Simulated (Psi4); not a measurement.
# A workflow on S2O (Disulfur monoxide)

Wanted: a structure relaxation (wB97X-D/cc-pVDZ), then the harmonic vibrations, then the energy (MP2-F12/cc-pVDZ-F12) of S2O (Disulfur monoxide). 

The results are computed with Psi4 1.11.

**Measured values to compare with.**

From NIST CCCBDB, for the gas: dipole moment 1.47 D.

How close the calculation comes is told below.

## 1. Starting point

S2O: 3 atoms, total charge 0, spin state singlet. SMILES: `O=S=S`. All atoms were displaced at random from a relaxed shape. The run starts from this shape.

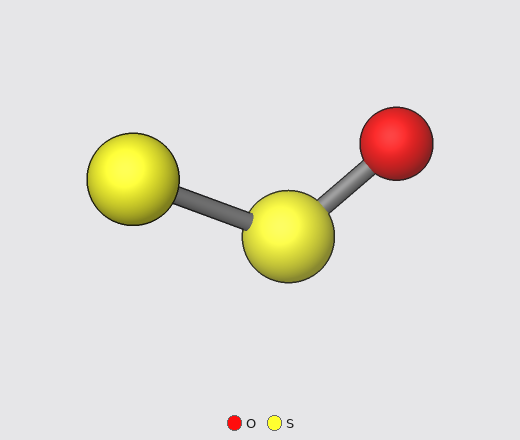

Viewed from a chosen angle; oxygen red, sulfur yellow.

## 2. A structure relaxation at wB97X-D/cc-pVDZ (density fitting) (run 1)

job.in

```
memory 1600 MB

molecule m {
  0 1
  O      0.428645     1.286543     0.396252
  S      0.506864    -0.185723     0.121625
  S     -1.013968    -0.979704    -0.664065
  symmetry c1
}

set basis cc-pVDZ
set reference rks
set geom_maxiter 60

e_tot, wfn = opt('wb97x-d', return_wfn=True)
```

On the command line:

```sh
$ psi4 -i job.in -o job.out -n 1
```

job.out:

```text
[...]
  Running in c1 symmetry.
[...]
  Nuclear repulsion =  140.410359615754317
[...]
  Multiplicity = 1
[...]
  Nalpha       = 20
  Nbeta        = 20
[...]
    Number of basis functions: 50
[...]
   @DF-RKS iter   1:  -871.38088418221605   -4.31419e-02   1.16322e-02 DIIS/ADIIS
[...]
   @DF-RKS iter   7:  -871.52624958719025   -5.91172e-12   9.41358e-09 DIIS
[...]
  @DF-RKS Final Energy:  -871.52624958719025
   => Energetics <=
    Nuclear Repulsion Energy =            139.9883692549032901
    One-Electron Energy =               -1480.8780908810726942
    Two-Electron Energy =                 512.9482961827305871
    DFT Exchange-Correlation Energy =     -43.5846993524403175
    Empirical Dispersion Energy =          -0.0001247913111437
    VV10 Nonlocal Energy =                  0.0000000000000000
    Total Energy =                       -871.5262495871902502
[...]
  -Total Gradient:
     Atom            X                  Y                   Z
    ------   -----------------  -----------------  -----------------
       1       -0.000298379822     0.000371822840     0.000000000000
       2       -0.000199233329     0.000583143281     0.000000000000
       3        0.000118183582     0.000336353578     0.000000000000
[...]
    Final optimized geometry and variables:
    Molecular point group: c1
    Full point group: Cs
    Geometry (in Angstrom), charge = 0, multiplicity = 1:
    O            0.708456459352     1.517227374840    -0.000000000000
    S            0.683591081274     0.032541002603     0.000000000000
    S           -1.038016057911    -0.791576042487     0.000000000000
    Psi4 run time: 0:00:13.96
[...]
```

On the terminal:

```text
Optimizer: Optimization complete!
```

It took 15 s on 1 thread of AMD EPYC 7B13 (Zen 3), shared host; peak memory 0.39 GiB.

Step by step:

```tsv
step	energy from the first frame kept (eV)	largest force (eV/Å)
0	0.0000	1.1917
1	-0.0123	0.4059
2	-0.0146	0.0476
3	-0.0146	0.0317
```

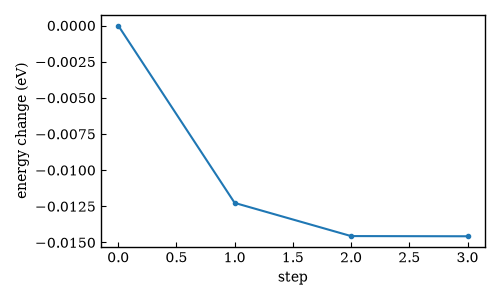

Energy along the run.

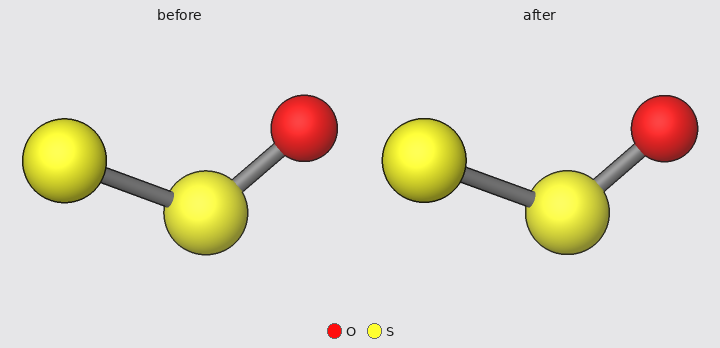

Before and after, at one scale.

After the run. Bond lengths: O1–S2 1.485 Å, S2–S3 1.909 Å. Angles: O1–S2–S3 116.5°.

## 3. Vibrational wavenumbers at wB97X-D/cc-pVDZ (density fitting) (run 2)

job.in

```
memory 1600 MB

molecule system {
  0 1
  O
  S 1 r2
  S 2 r3 1 a3

  r2 = 1.484894
  r3 = 1.908691
  a3 = 116.53951
  symmetry c1
}

set {
  basis                      cc-pVDZ
  t                          298.15
  rotational_symmetry_number 1
}

E = freq('wb97x-d')
```

On the command line:

```sh
$ psi4 job.in job.out -n 1
```

job.out:

```text
[...]
  Running in c1 symmetry.
[...]
  Nuclear repulsion =  139.988373560506631
[...]
  Multiplicity = 1
[...]
  Nalpha       = 20
  Nbeta        = 20
[...]
    Number of basis functions: 50
[...]
   @DF-RKS iter   1:  -871.38435709581495   -5.19691e-02   1.15102e-02 ADIIS/DIIS
[...]
   @DF-RKS iter  13:  -871.52624958903937   -2.72848e-12   8.34838e-09 DIIS
[...]
  @DF-RKS Final Energy:  -871.52624958903937
   => Energetics <=
    Nuclear Repulsion Energy =            139.9883680093340956
    One-Electron Energy =               -1480.8780874571893946
    Two-Electron Energy =                 512.9482940306080536
    DFT Exchange-Correlation Energy =     -43.5846993804483418
    Empirical Dispersion Energy =          -0.0001247913439049
    VV10 Nonlocal Energy =                  0.0000000000000000
    Total Energy =                       -871.5262495890393666
[...]
  -Total Gradient:
     Atom            X                  Y                   Z
    ------   -----------------  -----------------  -----------------
       1        0.000304536283     0.000366231470    -0.000000233522
       2        0.000208816800     0.000580403753    -0.000000233497
       3       -0.000112355522     0.000338153949    -0.000000019304
[...]
  ==> Harmonic Vibrational Analysis <==
[...]
  Freq [cm^-1]                 381.2618            710.0015           1198.0084
[...]
  IR activ [km/mol]            11.1253             46.8312             148.9347
[...]
  Total E_0, Enthalpy at 0 [K]                                                         -871.52103424 [Eh]
[...]
  Total H, Enthalpy at  298.15 [K]                                                     -871.51680388 [Eh]
[...]
  Total G, Gibbs energy at  298.15 [K]                                                 -871.54714681 [Eh]
[...]
```

Standard output:

```text
Warning: used thermodynamics relations inappropriate for low-frequency modes: ['381.2618']
```

Run time: 51 s. Hardware: 1 thread of AMD EPYC 7B13 (Zen 3), shared host; peak memory 0.38 GiB.

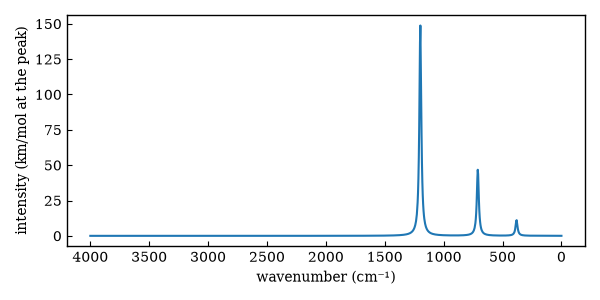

Harmonic infrared spectrum, unscaled, lines broadened by 10 cm⁻¹.

## 4. A single-point energy at MP2-F12/cc-pVDZ-F12 (density fitting, density fitting for correlation) (run 3)

calc.py

```python
import psi4

psi4.set_memory(1600000000)
psi4.set_num_threads(1)
psi4.set_output_file('psi4.out', False)

molecule = psi4.geometry("""
O      0.430447     1.281099     0.395854
S      0.513576    -0.176743     0.126233
S     -1.021582    -0.985960    -0.668473
symmetry c1
""")

psi4.set_options({
    'freeze_core': 'true',
})

energy_value, wavefunction = psi4.energy("mp2-f12/cc-pVDZ-F12", return_wfn=True)
print('E =', round(energy_value, 9))
for k, v in sorted(psi4.core.scalar_variables().items()):
    print(f'{k:45s} {v:18.10f}')
```

On the command line:

```sh
$ python calc.py
```

psi4.out:

```text
[...]
  Running in c1 symmetry.
[...]
  Nuclear repulsion =  139.988402832481967
[...]
  Multiplicity = 1
[...]
  Nalpha       = 20
  Nbeta        = 20
[...]
    Number of basis functions: 108
[...]
   @DF-RHF iter   1:  -869.81584487899465   -2.49329e-01   4.83147e-03 DIIS/ADIIS
[...]
   @DF-RHF iter  15:  -869.92876050292944   -2.50111e-12   2.16920e-09 DIIS
[...]
  @DF-RHF Final Energy:  -869.92876050292944
   => Energetics <=
    Nuclear Repulsion Energy =            139.9884028324819667
    One-Electron Energy =               -1480.0088613976886336
    Two-Electron Energy =                 470.0916980622771462
    Total Energy =                       -869.9287605029294355
[...]
 Multipole Moments:
 ------------------------------------------------------------------------------------
     Multipole            Electronic (a.u.)      Nuclear  (a.u.)        Total (a.u.)
 ------------------------------------------------------------------------------------
 L = 1.  Multiply by 2.5417464519 to convert [e a0] to [Debye]
 Dipole X            :          0.1687842           -0.0059488            0.1628354
 Dipole Y            :         -0.7562874           -0.0127398           -0.7690273
 Dipole Z            :         -0.0000000           -0.0000000           -0.0000000
 Magnitude           :                                                    0.7860778
[...]
```

On the terminal:

```text
E = -870.632460371
CURRENT CORRELATION ENERGY                         -0.6857036400
CURRENT ENERGY                                   -870.6324603715
CURRENT REFERENCE ENERGY                         -869.9467567315
CUSTOM SCS-MP2 CORRELATION ENERGY                  -0.5201187637
CUSTOM SCS-MP2 TOTAL ENERGY                      -870.4488792666
DD SOLVATION ENERGY                                 0.0000000000
F12 CABS CORRECTION ENERGY                         -0.0179962286
HF KINETIC ENERGY                                 869.5620365672
HF POTENTIAL ENERGY                             -1739.4907970701
HF TOTAL ENERGY                                  -869.9287605029
HF VIRIAL RATIO                                     2.0004217341
HF-CABS TOTAL ENERGY                             -869.9467567315
MP2 CORRELATION ENERGY                             -0.5403865988
MP2 DOUBLES ENERGY                                 -0.5403865988
MP2 OPPOSITE-SPIN CORRELATION ENERGY               -0.3922960355
MP2 SAME-SPIN CORRELATION ENERGY                   -0.1480905633
MP2 SINGLES ENERGY                                 -0.0000000000
MP2 TOTAL ENERGY                                 -870.4691471017
MP2-F12 CORRECTION ENERGY                          -0.1453170412
MP2-F12 CORRELATION ENERGY                         -0.6857036400
MP2-F12 DOUBLES ENERGY                             -0.6857036400
MP2-F12 OPPOSITE-SPIN CORRELATION ENERGY           -0.5097250691
MP2-F12 SAME-SPIN CORRELATION ENERGY               -0.1759785708
MP2-F12 SINGLES ENERGY                              0.0000000000
MP2-F12 TOTAL ENERGY                             -870.6324603715
NUCLEAR REPULSION ENERGY                          139.9884028325
ONE-ELECTRON ENERGY                             -1480.0088613977
PCM POLARIZATION ENERGY                             0.0000000000
PE ENERGY                                           0.0000000000
SCF ITERATION ENERGY                             -869.9287605029
SCF ITERATIONS                                     15.0000000000
SCF TOTAL ENERGY                                 -869.9287605029
SCS-MP2 CORRELATION ENERGY                         -0.5201187637
SCS-MP2 TOTAL ENERGY                             -870.4488792666
TWO-ELECTRON ENERGY                               470.0916980623
```

It took 37 s on 1 thread of AMD EPYC 7B13 (Zen 3), shared host; peak memory 1.6 GiB.

## 5. Outcome

```
                                                                         quantity             value
                                  run 1, wB97X-D/cc-pVDZ: total energy at the end     -871.52625 Eh
                                            run 1, wB97X-D/cc-pVDZ: dipole moment            1.63 D
                                              run 1, wB97X-D/cc-pVDZ: HOMO energy          -9.82 eV
                                              run 1, wB97X-D/cc-pVDZ: LUMO energy          -2.30 eV
                                            run 1, wB97X-D/cc-pVDZ: HOMO–LUMO gap           7.51 eV
                                        run 1, wB97X-D/cc-pVDZ: dispersion energy      -0.33 kJ/mol
                               run 2, wB97X-D/cc-pVDZ: lowest harmonic wavenumber          381 cm⁻¹
                              run 2, wB97X-D/cc-pVDZ: highest harmonic wavenumber         1198 cm⁻¹
                                        run 2, wB97X-D/cc-pVDZ: zero-point energy       13.7 kJ/mol
run 2, wB97X-D/cc-pVDZ: ideal-gas entropy at 298.15 K (symmetry number 1 as used)  63.9 cal/(mol K)
                                         run 3, MP2-F12/cc-pVDZ-F12: total energy     -870.63246 Eh
                  run 3, MP2-F12/cc-pVDZ-F12: HOMO energy (Hartree–Fock orbitals)         -11.10 eV
                  run 3, MP2-F12/cc-pVDZ-F12: LUMO energy (Hartree–Fock orbitals)          -1.00 eV
                run 3, MP2-F12/cc-pVDZ-F12: HOMO–LUMO gap (Hartree–Fock orbitals)          10.10 eV
         run 3, MP2-F12/cc-pVDZ-F12: correlation energy (11 core orbitals frozen)        -685.7 mEh
```

**Reading.** The optimisation (run 1, wB97X-D/cc-pVDZ) took 4 steps and changed the energy by -0.015 eV. All 3 modes (run 2, wB97X-D/cc-pVDZ) are real, so the shape is a minimum at this level. At wB97X-D/cc-pVDZ: The measured dipole moment is 1.47 D (NIST CCCBDB); the computed value is 0.16 D (11 %) too high.
